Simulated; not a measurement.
**SrBr2 (Pnma):Se_Br, thermodynamic levels from a 72-atom cell**

Wanted: the transition levels of a substitutional impurity in SrBr2 (Pnma), from a cell of 72 host atoms with 1 Br taken out and 1 Se put in.

Method: place-levels on PBEsol runs: charge-transition levels and formation energies with image-charge correction and potential alignment at the atomic sites; PAW set soft_1.

**1. Set-up**

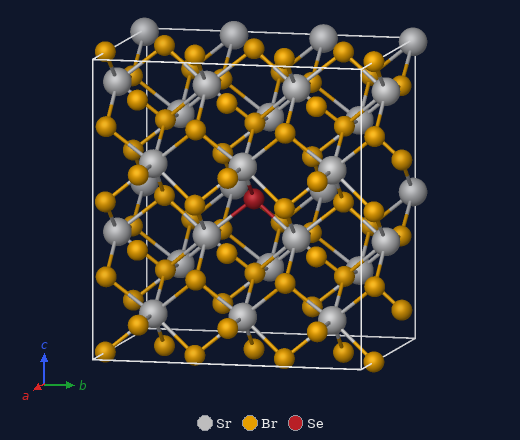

The starting structure, seen slightly off an axis (strontium light grey, bromine orange, selenium red). Bonds to atoms that aren't drawn are left out. Some periodic images of atoms are drawn too.

The cell holds 72 atoms: 24 Sr, 47 Br and 1 Se. Its edges and angles: a = 11.228 Å, b = 14.057 Å, c = 15.403 Å, α = 90.0°, β = 90.0°, γ = 90.0°. It derives from SrBr2 (space group Pnma). Nearest the centre at fractional (0.625, 0.417, 0.440): Se33 at 0.00 Å, Sr4 at 3.04 Å, Sr28 at 3.04 Å, Sr37 at 3.05 Å, Br11 at 3.79 Å, Br35 at 3.79 Å, Br30 at 3.84 Å, Br42 at 3.87 Å.

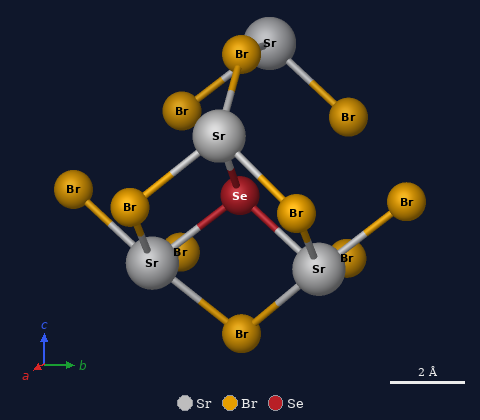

The atoms within 5 Å of the centre.

Structure file:

```xyz
72
Lattice="11.2284 0.0000 0.0000 0.0000 14.0567 0.0000 0.0000 0.0000 15.4034" Properties=species:S:1:pos:R:3 pbc="T T T"
Sr    9.3400    1.1714    1.0496
Sr    1.8883    3.5142    6.6521
Sr    3.7258    1.1714    2.8012
Sr    7.5025    3.5142    4.9005
Br    4.3842    3.5142    4.7567
Br    6.8442    1.1714    2.9450
Br    1.4026    1.1714    4.7745
Br    1.2300    1.1714    0.9059
Br    7.0168    1.1714    6.7780
Br    9.8258    3.5142    2.9272
Br    9.9984    3.5142    6.7958
Br    4.2116    3.5142    0.9236
Sr    9.3400    1.1714    8.7513
Sr    1.8883    3.5142   14.3538
Sr    3.7258    1.1714   10.5029
Sr    7.5025    3.5142   12.6022
Br    4.3842    3.5142   12.4584
Br    6.8442    1.1714   10.6466
Br    1.4026    1.1714   12.4762
Br    1.2300    1.1714    8.6076
Br    7.0168    1.1714   14.4797
Br    9.8258    3.5142   10.6289
Br    9.9984    3.5142   14.4975
Br    4.2116    3.5142    8.6253
Sr    9.3400    5.8570    1.0496
Sr    1.8883    8.1997    6.6521
Sr    3.7258    5.8570    2.8012
Sr    7.5025    8.1997    4.9005
Br    4.3842    8.1997    4.7567
Br    6.8442    5.8570    2.9450
Br    1.4026    5.8570    4.7745
Br    1.2300    5.8570    0.9059
Se    7.0168    5.8570    6.7780
Br    9.8258    8.1997    2.9272
Br    9.9984    8.1997    6.7958
Br    4.2116    8.1997    0.9236
Sr    9.3400    5.8570    8.7513
Sr    1.8883    8.1997   14.3538
Sr    3.7258    5.8570   10.5029
Sr    7.5025    8.1997   12.6022
Br    4.3842    8.1997   12.4584
Br    6.8442    5.8570   10.6466
Br    1.4026    5.8570   12.4762
Br    1.2300    5.8570    8.6076
Br    7.0168    5.8570   14.4797
Br    9.8258    8.1997   10.6289
Br    9.9984    8.1997   14.4975
Br    4.2116    8.1997    8.6253
Sr    9.3400   10.5425    1.0496
Sr    1.8883   12.8853    6.6521
Sr    3.7258   10.5425    2.8012
Sr    7.5025   12.8853    4.9005
Br    4.3842   12.8853    4.7567
Br    6.8442   10.5425    2.9450
Br    1.4026   10.5425    4.7745
Br    1.2300   10.5425    0.9059
Br    7.0168   10.5425    6.7780
Br    9.8258   12.8853    2.9272
Br    9.9984   12.8853    6.7958
Br    4.2116   12.8853    0.9236
Sr    9.3400   10.5425    8.7513
Sr    1.8883   12.8853   14.3538
Sr    3.7258   10.5425   10.5029
Sr    7.5025   12.8853   12.6022
Br    4.3842   12.8853   12.4584
Br    6.8442   10.5425   10.6466
Br    1.4026   10.5425   12.4762
Br    1.2300   10.5425    8.6076
Br    7.0168   10.5425   14.4797
Br    9.8258   12.8853   10.6289
Br    9.9984   12.8853   14.4975
Br    4.2116   12.8853    8.6253
```

Screening for the image-charge correction: ε∞ = (3.26, 3.26, 3.29), ε0 = (6.43, 6.55, 6.35), from a response run on this crystal (DFPT, PBEsol) at that run's own cell.

The cell's shortest repeat is 11.2 Å.

**2. The runs of each charge state**

A transition level is the Fermi level at which two charge states cost the same, so each charge needs its own total energy, at its own relaxed structure.

Random displacements of about 0.05 Å break the site symmetry at the start, so that the relaxation can reach a distorted minimum if there is one. Forces are taken at one point at (¼, ¼, ¼). The cell holds 1 electron more than the neutral one, with a uniform background that keeps it neutral on the whole.

The sampling was tested on the host first: at the k-points planned (1x1x1 shifted 0.25 0.25 0.25) its energy lies 0.000 eV an atom from the dense-mesh value, under the bound of 0.02 eV set for this test; that bounds the host's error, not the defect's.

One of the inputs; charge, spin and start change from state to state.

File qm1.relax/input.yaml:

```yaml
crystal:
  lattice:
    - [11.2283681, 0.0, 0.0]
    - [0.0, 4.68556281, 0.0]
    - [0.0, 0.0, 7.70168959]
  atoms:
    - { symbol: Sr, position: [0.83182333, 0.25, 0.13628497] }
    - { symbol: Sr, position: [0.16817667, 0.75, 0.86371503] }
    - { symbol: Sr, position: [0.33182333, 0.25, 0.36371503] }
    - { symbol: Sr, position: [0.66817667, 0.75, 0.63628497] }
    - { symbol: Br, position: [0.39045606, 0.75, 0.61762279] }
    - { symbol: Br, position: [0.60954394, 0.25, 0.38237721] }
    - { symbol: Br, position: [0.12491414, 0.25, 0.6199282] }
    - { symbol: Br, position: [0.10954394, 0.25, 0.11762279] }
    - { symbol: Br, position: [0.62491414, 0.25, 0.8800718] }
    - { symbol: Br, position: [0.87508586, 0.75, 0.3800718] }
    - { symbol: Br, position: [0.89045606, 0.75, 0.88237721] }
    - { symbol: Br, position: [0.37508586, 0.75, 0.1199282] }
  supercell: [1, 3, 2]
  defects: [{ substitution: { at: 32, symbol: Se } }]
total_charge: -1
basis:
  ecutwfc: 420
  xc_grid: 2
hamiltonian:
  xc: pbesol
  pseudopotentials: { kind: paw, paw: { folder: soft_1 }, xc_functional: pbe }
kpoints:
  mp_grid: { grid: [1, 1, 1], shift: [0.25, 0.25, 0.25] }
scf:
  occupations: { method: fixed }
  max_iter: 60
output:
  forces: true
  charged_corrections: { epsilon: [3.26, 3.26, 3.29], static_epsilon: [6.43, 6.55, 6.35] }
relax:
  f_tol: 0.02
  max_steps: 80
  random_displacement: { amplitude: 0.05, seed: 1126 }
checkpoint:
  write: "../qm1.relax.run"
  compress: false
  write_wavefunctions: true
  write_every: 100000
```

Started as:

```
dft run input.yaml --threads 4 --pin off --max-ram 15073MiB --backend cpu --events-out ev --progress --plain --runs-dir out
```

Defect states can disperse in a cell of this size, so the energy is taken again at a 2×2×2 shifted mesh, on the relaxed structure.

The run of this state that the levels use, under PBEsol:

File qm1.point/input.yaml:

```yaml
crystal:
  checkpoint: "../qm1.relax.run"
  host: checkpoint
total_charge: -1
basis:
  ecutwfc: 420
  xc_grid: 2
hamiltonian:
  xc: pbesol
  pseudopotentials: { kind: paw, paw: { folder: soft_1 }, xc_functional: pbe }
kpoints:
  mp_grid: { grid: [2, 2, 2], shift: [0.5, 0.5, 0.5] }
scf:
  occupations: { method: fermi_dirac, width: 0.01 }
  max_iter: 60
output:
  forces: true
  eigenvalues: true
  charged_corrections:
    epsilon: [3.26, 3.26, 3.29]
    static_epsilon: [6.43, 6.55, 6.35]
    defect_position: [0.624914, 0.416667, 0.440036]
  eigenstates: { localisation: true }
  populations: true
  band_densities: [{ bands: [v1, v1] }, { bands: [c1, c1] }]
  write_density: true
  write_potential: true
  volumetric_format: npy
checkpoint:
  read: "../qm1.relax.run"
  write: "../qm1.point.run"
  compress: false
  write_wavefunctions: false
  write_every: 100000
```

Relaxations under PBEsol at one point at (¼, ¼, ¼); times on 4 threads of Arm Neoverse V1, shared host:

```csv
charge,moment (μB),occupations,outcome,steps,largest displacement against the far atoms (Å),time
−1,0,fixed,converged,4,0.17,3.5 min
0,1,fixed,converged,4,0.19,7.8 min
```

Single points under PBEsol at a 2×2×2 shifted mesh; times on 4 threads of Arm Neoverse V1, shared host:

```csv
charge,moment (μB),occupations,outcome,time
−1,0,fermi-dirac,converged,8.4 min
0,1,fermi-dirac,converged,13 min
```

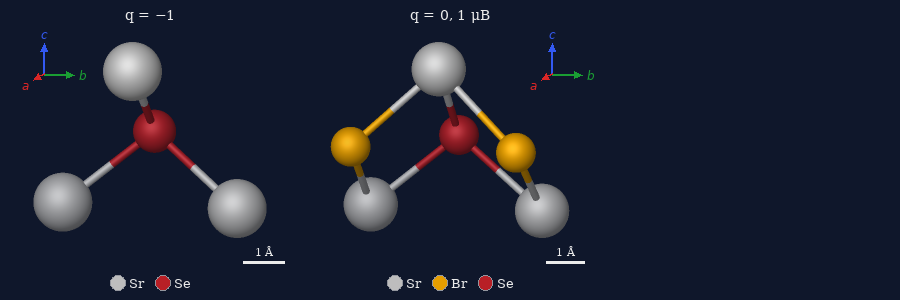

The structures near the centre after relaxation with PBEsol, by charge.

Distances (Å) from Se33 to the nearest atoms after relaxation with PBEsol:

```csv
charge,moment (μB),1.,2.,3.,4.,5.,6.
−1,0,Sr 2.88,Sr 2.88,Sr 2.88,Br 3.90,Br 3.92,Br 3.92
0,1,Sr 3.04,Sr 3.06,Sr 3.06,Br 3.60,Br 3.61,Br 3.89
```

**3. Levels against the band edges, PBEsol**

A charged cell interacts with its images and the background, and its potential has another zero than the host's. place-levels removes the first by a point-charge model, screened by the static dielectric constant since the ions have relaxed around the charge, and the second by comparing potentials at atoms far from the defect.

The host is a run of the defect-free crystal in the same cutoffs, grids and k-points, so that basis and sampling errors cancel in part in the differences. The host is run in a cell of 12 atoms on a matching mesh. Its band edges are searched through the zone by a band path, so the gap is smaller than, or equal to, that on the mesh. Chemical potentials are energies per atom of Br (solid Br2 (Cmce)) and Se (trigonal (grey) selenium), run with the same functional and cutoff.

File levels.point.yaml:

```yaml
host:
  run: host.point.run
states: [qm1.point.run, q0_M1.point.run]
geometry_from:
  qm1.point.run: qm1.relax.run
  q0_M1.point.run: q0_M1.relax.run
  host.point.run: host.relax.run
chemical_potentials:
  Br:
    energy: -2736.484622
    dataset: "<sha256 of the dataset>"
  Se:
    energy: -5424.216155
    dataset: "<sha256 of the dataset>"
epsilon: [3.26, 3.26, 3.29]
static_epsilon: [6.43, 6.55, 6.35]
vertical:
  - { from: qm1.point.run, to: qm1.point_neutral.run }
```

Started as:

```
dft place-levels levels.point.yaml -- --threads 4 --pin off --max-ram 15073MiB
```

Numbers of over 12 decimals in the logs are rounded to 6 here.

Output:

```text
[... repeated set-up lines and file paths are left out, and long positions are rounded to six places ...]
(0/-1) 1.718 eV above the valence edge, 2.705 eV under the conduction edge
formation energy of charge 0: +2.612 eV with the Fermi level at the valence edge
formation energy of charge -1: +4.331 eV with the Fermi level at the valence edge
vertical -1 to 0: no energy, since no alignment is typed
  the change from vertical[0].from (qm1.point.run) to vertical[0].to (qm1.point_neutral.run): by its potential at epsilon [3.26, 3.26, 3.29] it stands at 0.643 0.416 0.437, with an rms radius of about 2.0 Å (1.2 1.2 1.0 Å across the planes of the cell's [...]
  edges by pbesol, gap 4.424 eV; the host is sampled to repeats of 35.98 Å
  the defect's cells are sampled to repeats of 35.98 Å, like sampling
  charge 0: +0.000 eV for its dipole among its images, +0.002 omitted
  charge -1: -217999.7128 eV with its correction of +0.211 eV, at epsilon [6.43, 6.55, 6.35], aligned at sites: +0.0182 eV, mean over 50 atomic sites at or beyond 5.61 Å from the defect at [0.6249, 0.4167, 0.4400], with +0.001114 for the charge's moments and [...]
  of states[1] (q0_M1.point.run): its displacements don't fall off away from the defect: farther atoms stand 0.012 Å off the host's places. [...]
  of states[0] (qm1.point.run): its displacements don't fall off away from the defect: farther atoms stand 0.02 Å off the host's places. [...]
  of vertical[0].from (qm1.point.run): its displacements don't fall off away from the defect: farther atoms stand 0.02 Å off the host's places. [...]
  of vertical[0].to (qm1.point_neutral.run): its displacements don't fall off away from the defect: farther atoms stand 0.02 Å off the host's places. [...]
```

The job ended after 0.24 s (4 threads of Arm Neoverse V1, shared host).

Under PBEsol the gap is 4.42 eV, (0/−1) 1.72 eV.

Levels between the charges placed, in eV above the valence top:

```csv
,gap (eV),(0/−1)
PBEsol,4.42,1.72
```

Corrections by state:

```csv
charge,moment (μB),image terms and alignment (eV),band filling (eV),ε used,"over the lowest of its charge, as the program ranks them, band filling apart (eV)"
0,1.0,0.000,-,-,0.000
−1,0.0,0.211,-,"principal values (6.35, 6.43, 6.55)",0.000
```

The charged structures listed were also run neutral, and place-levels reads from each pair, by the potential or the spins, how wide the charge is by which they differ; that can be the carrier of either run.

```csv
charge,rms radius (Å),spread where it is widest against the cell (Å),wide from (Å),reading
−1,2.0,1.19,1.94,narrow
```

The neutral runs of these pairs need not share the spin of the lowest neutral state, and very wide values only mean spread over the cell.

From the program's caveats on the states, each cut to its opening words:

- charge 0 (1 μB): its displacements don't fall off away from the defect: farther atoms stand 0.012 Å off the host's places
- charge 0 (1 μB): flagged: stability check not made
- charge −1: its displacements don't fall off away from the defect: farther atoms stand 0.02 Å off the host's places

The host's formation energy from the elements is -2.143 eV per atom; it sets how far the chemical potentials can move.

Limit set by the element alone; other compounds of these elements are not counted. Chemical potentials from the elements' reference states: Br 0.00 eV, Sr -6.43 eV, Se 0.00 eV. Formation energies (Br-rich), with the Fermi level at the valence top and at the conduction bottom (gap 4.42 eV):

```csv
charge,at valence top (eV),at conduction bottom (eV),correction included (eV)
0,2.61,2.61,0.00
−1,4.33,-0.09,0.21
```

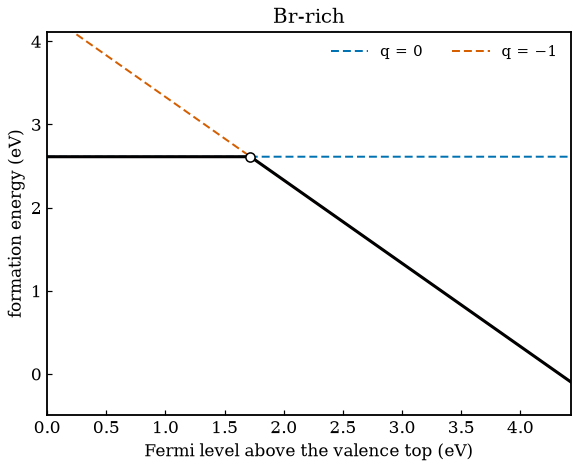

Formation energy against Fermi level; the thick line follows the lowest charge state and circles mark the transition levels.

Limit set by the element alone; other compounds of these elements are not counted. Chemical potentials from the elements' reference states: Sr 0.00 eV, Br -3.21 eV, Se 0.00 eV. Formation energies (Sr-rich), with the Fermi level at the valence top and at the conduction bottom (gap 4.42 eV):

```csv
charge,at valence top (eV),at conduction bottom (eV),correction included (eV)
0,-0.60,-0.60,0.00
−1,1.12,-3.31,0.21
```

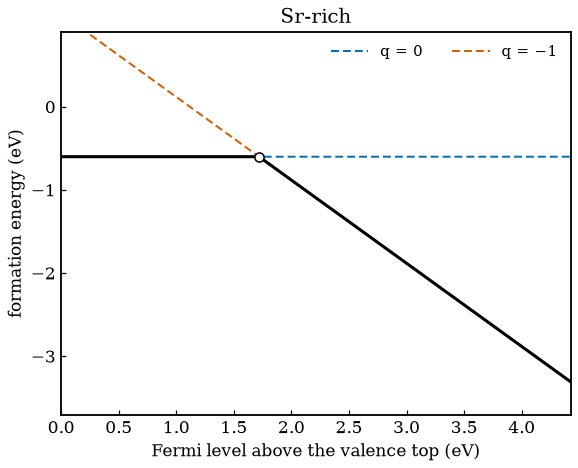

Formation energy against Fermi level; the thick line follows the lowest charge state and circles mark the transition levels.

**4. Effect of the sampling**

The relaxations' own energies give the levels at their sampling, for comparison.

File levels.relax_mesh.yaml:

```yaml
host:
  run: host.relax.run
states: [qm1.relax.run, q0_M1.relax.run]
chemical_potentials:
  Br:
    energy: -2736.484622
    dataset: "<sha256 of the dataset>"
  Se:
    energy: -5424.216155
    dataset: "<sha256 of the dataset>"
```

Started as:

```
dft place-levels levels.relax_mesh.yaml -- --threads 4 --pin off --max-ram 15073MiB
```

Output:

```text
(0/-1) 1.718 eV above the valence edge, 2.705 eV under the conduction edge
formation energy of charge 0: +2.612 eV with the Fermi level at the valence edge
formation energy of charge -1: +4.331 eV with the Fermi level at the valence edge
  edges by pbesol, gap 4.424 eV; the host is sampled to repeats of 17.99 Å
[... the lines on each state left out ...]
```

The job ended after 0.09 s (4 threads).

Levels between neighbouring charges, in eV above the valence top:

```csv
,gap (eV),(0/−1)
"one point at (¼, ¼, ¼)",4.42,1.72
a 2×2×2 shifted mesh,4.42,1.72
```

Going from one point at (¼, ¼, ¼) to a 2×2×2 shifted mesh moves the levels that carry no band-filling term by up to 0.00 eV and formation energies against the elements by up to 0.00 eV.

**5. Levels against the band edges, r2SCAN**

r2SCAN on the same structure is run to see how far the result rests on the functional, though not on the errors that semilocal functionals share; the sampling changes too, to one point at (¼, ¼, ¼), so differences hold both changes.

File qm1.r2scan/input.yaml:

```yaml
crystal:
  checkpoint: "../qm1.relax.run"
  host: checkpoint
total_charge: -1
basis:
  ecutwfc: 500
  xc_grid: 2
hamiltonian:
  xc: r2scan
  pseudopotentials: { kind: paw, paw: { folder: soft_1 } }
kpoints:
  mp_grid: { grid: [1, 1, 1], shift: [0.25, 0.25, 0.25] }
scf:
  occupations: { method: fermi_dirac, width: 0.01 }
  max_iter: 60
output:
  forces: true
  eigenvalues: true
  charged_corrections:
    epsilon: [3.26, 3.26, 3.29]
    static_epsilon: [6.43, 6.55, 6.35]
    defect_position: [0.624914, 0.416667, 0.440036]
checkpoint:
  write: "../qm1.r2scan.run"
  compress: false
  write_wavefunctions: false
  write_every: 100000
```

Elapsed: 2.5 min, on 4 threads; peak memory 6 GiB; 9.7 min of CPU time.

File levels.r2scan.yaml:

```yaml
host:
  run: host.r2scan.run
states: [qm1.r2scan.run, q0_M1.r2scan.run]
geometry_from:
  qm1.r2scan.run: qm1.relax.run
  q0_M1.r2scan.run: q0_M1.relax.run
  host.r2scan.run: host.relax.run
chemical_potentials:
  Br:
    energy: -2792.869391
    dataset: "<sha256 of the dataset>"
  Se:
    energy: -5478.140172
    dataset: "<sha256 of the dataset>"
```

Started as:

```
dft place-levels levels.r2scan.yaml -- --threads 4 --pin off --max-ram 15073MiB
```

Output:

```text
(0/-1) 2.123 eV above the valence edge, 3.149 eV under the conduction edge
formation energy of charge 0: +2.556 eV with the Fermi level at the valence edge
formation energy of charge -1: +4.679 eV with the Fermi level at the valence edge
  edges by r2scan, gap 5.272 eV; the host is sampled to repeats of 17.99 Å
[... the lines on each state left out ...]
```

Run time: 0.17 s. Hardware: 4 threads.

Under r2SCAN the gap is 5.27 eV, (0/−1) 2.12 eV.

**6. Another choice**

The levels are placed again with one choice changed, to see how much they rest on it.

levels.try0.yaml is levels.point.yaml with these lines changed:

```diff
+defect_position:
+  qm1.point.run: [0.7449, 0.5367, 0.56]
```

Started as:

```
dft place-levels levels.try0.yaml -- --threads 4 --pin off --max-ram 15073MiB
```

Output:

```text
(0/-1) 1.724 eV above the valence edge, 2.700 eV under the conduction edge
formation energy of charge 0: +2.612 eV with the Fermi level at the valence edge
formation energy of charge -1: +4.336 eV with the Fermi level at the valence edge
vertical -1 to 0: no energy, since no alignment is typed
  edges by pbesol, gap 4.424 eV; the host is sampled to repeats of 35.98 Å
[... the lines on each state left out ...]
```

Elapsed: 0.25 s, on 4 threads of Arm Neoverse V1, shared host.

The change: the charge placed away from the defect.

Levels in eV above the valence top; the changed ones are not the defect's:

```csv
,gap (eV),(0/−1)
changed,4.42,1.72
as set up,4.42,1.72
```

The largest shift is 0.01 eV.

**7. Cost and result**

Levels between neighbouring charges, in eV above each run's own valence top:

```csv
,gap (eV),(0/−1),CPU time a state at this stage (restarts are quicker than cold starts)
"PBEsol, 2×2×2 shifted mesh",4.42,1.72,42 min
"r2SCAN on PBEsol structures, (¼, ¼, ¼)",5.27,2.12,20 min
```

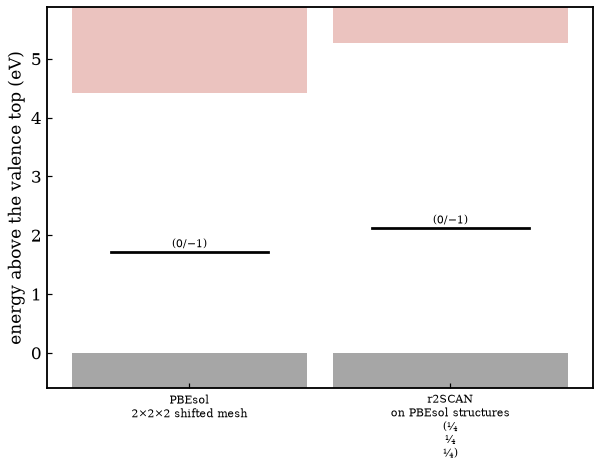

Levels between stable charges at each rung, each against its own band edges (shaded).

**8. Results**

- gap of the host: 4.42 eV (PBEsol)
- level (0/minus 1): 1.72 eV above the valence top
- lowest of the charges placed, just above the valence top (0.02 eV): 0
- lowest of the charges placed, just below the conduction bottom (0.02 eV): −1
- lowest formation energy at mid-gap of the charges run, Br-rich: 2.12 eV
- lowest formation energy at mid-gap of the charges run, Sr-rich: -1.10 eV

In words: Of the charges placed (−1 and 0), the lowest changes at 1.72 eV (0/−1) above the valence top, in a gap of 4.42 eV. Charges above 0 and below −1 were not placed, so these runs say nothing of levels that involve them. States placed: 0 at 1 μB; −1 at 0 μB. Other spin states or structures, where not listed, weren't placed. Se is taken at its element; compounds, which aren't counted here, bound the chemical potentials and would shift these formation energies. The lowest formation energy (Sr-rich) is negative across the gap, so the defect would form by itself: these chemical potentials lie beyond what competing compounds allow, or the host is unstable against it. Going from one point at (¼, ¼, ¼) to a 2×2×2 shifted mesh moves the levels that carry no band-filling term by up to 0.00 eV and formation energies against the elements by up to 0.00 eV. Limits: PBEsol makes the gap too small and tends to spread out bound carriers.

[Logs are printed without paths, hosts, clocks, repeated set-up lines and the standing remarks that a program may print on its own settings, such as how far it seeks lower states.]

[Hosts, paths, dates, database ids (printed as entryN), source tags and the programs' standing remarks are cut or masked in the printed files.]

[Where a table of states has a column of steps, it counts the stored structures, which are thinned; the runs took as many ionic steps or more.]

[A defect's name tells the site on which it was built; relaxed atoms can leave that site.]

[For some hosts the program warned that the k-mesh of the response run may be too coarse for force constants and the static dielectric constant; such warnings are not shown here.]
